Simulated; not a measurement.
## Electronic structure of LaBiS₂O in real space

The calculation's input:

```
crystal:
  lattice:
    - [4.055497, 0.0, 0.0]
    - [0.0, 4.055497, 0.0]
    - [0.0, 0.0, 14.173265]
  atoms:
    - { symbol: La, position: [0.5, 0.0, 0.587742] }
    - { symbol: La, position: [0.0, 0.5, 0.412258] }
    - { symbol: Bi, position: [0.0, 0.5, 0.867775] }
    - { symbol: Bi, position: [0.5, 0.0, 0.132225] }
    - { symbol: S, position: [0.5, 0.0, 0.89002] }
    - { symbol: S, position: [0.0, 0.5, 0.10998] }
    - { symbol: S, position: [0.0, 0.5, 0.690201] }
    - { symbol: S, position: [0.5, 0.0, 0.309799] }
    - { symbol: O, position: [0.0, 0.0, 0.5] }
    - { symbol: O, position: [0.5, 0.5, 0.5] }
scf:
  occupations: { method: gaussian, width: 0.01 }
output:
  forces: true
  stress: true
  eigenvalues: true
  write_density: true
  write_potential: true
  elf: true
  volumetric_format: npy
kpoints:
  mp_grid: { grid: [8, 8, 4] }
hamiltonian:
  xc: r2scan
relax:
  f_tol: 0.005
  max_steps: 60
  cell: { stress_tol: 0.03 }
```

Command:

```sh
dft run input.yaml --threads 8 --pin off --max-ram 24576MiB --backend cpu --events-out ev --progress --plain --runs-dir out
```

Below, planes, directions and counts refer to the conventional cell (a = 4.04 Å, b = 4.04 Å, c = 14.13 Å, α = 90.00°, β = 90.00°, γ = 90.00°).

The fields are those of the relaxed geometry.

Space group P4/nmm; a structure from a database of computed crystals, not necessarily the ambient phase.

These are results of an electronic-structure code, DFT r2SCAN, scalar-relativistic, plane waves, PAW, not measurements.

Core electrons are frozen (PAW), and the valence fields are smoothed inside the atomic spheres.

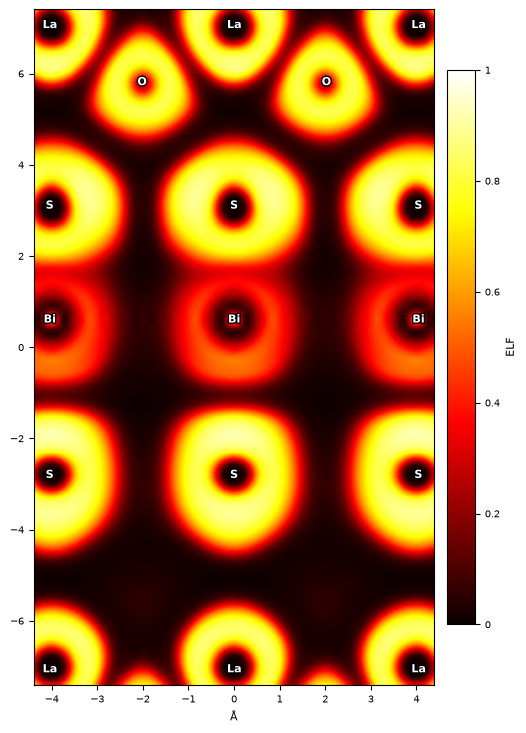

Figure 1. ELF on the (010) plane of the conventional cell.

Describe what can be read from this map.

Answer.
- Atoms in the plane: La, Bi, S and O.
- La–O (2.38 Å): the ELF peaks at about 0.80 in the valence shell of O, 0.6 Å from its nucleus, and drops to about 0.20 between the two atoms: an ionic contact with no shared pair.
- Bi–S (2.49 Å): the ELF peaks at about 0.80 in the valence shell of S, 0.8 Å from its nucleus, and is about 0.50 at the midpoint.
- The features right at La and Bi lie inside the PAW spheres, where the map follows smoothed inner orbitals and isn't to be read closely.

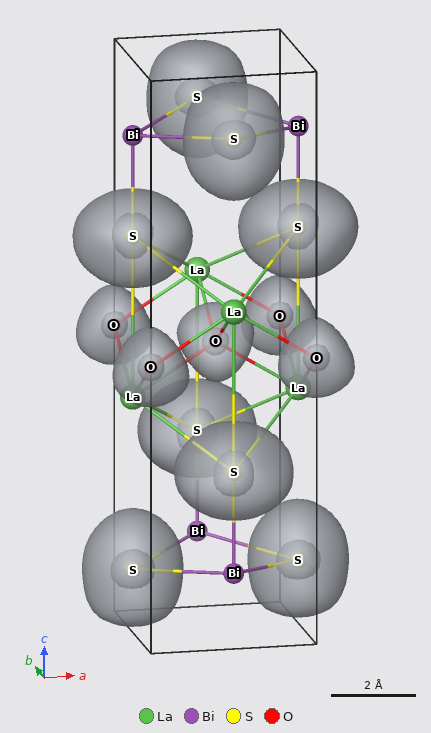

Figure 2. Isosurface of the electron localisation function at 0.65 (grey), seen slightly off an axis. Only the valence region is drawn (cores and ρ < 0.01 e/Å³ removed). Sticks mark near contacts.

Describe the localisation domains.

Answer. At this value the surface marks out two regions wrapped around O (the valence shell of each) and four regions wrapped around S (the valence shell of each), counted in one cell of 10 atoms. Any copies at cell faces, edges or corners count once.

Does the calculation make it a metal, or give it a gap?

Answer. It is gapped, with a Kohn–Sham gap of 1.1 eV on the k-point mesh, an upper bound to the gap of this method.

The r2SCAN cell relaxation behind this (10 atoms in its input) needed 41 s (wall time) on 8 threads of Intel Xeon 6975P-C (Granite Rapids), with a peak memory of 1.9 GiB. The host was shared, so the time is rough. The program was a development build.
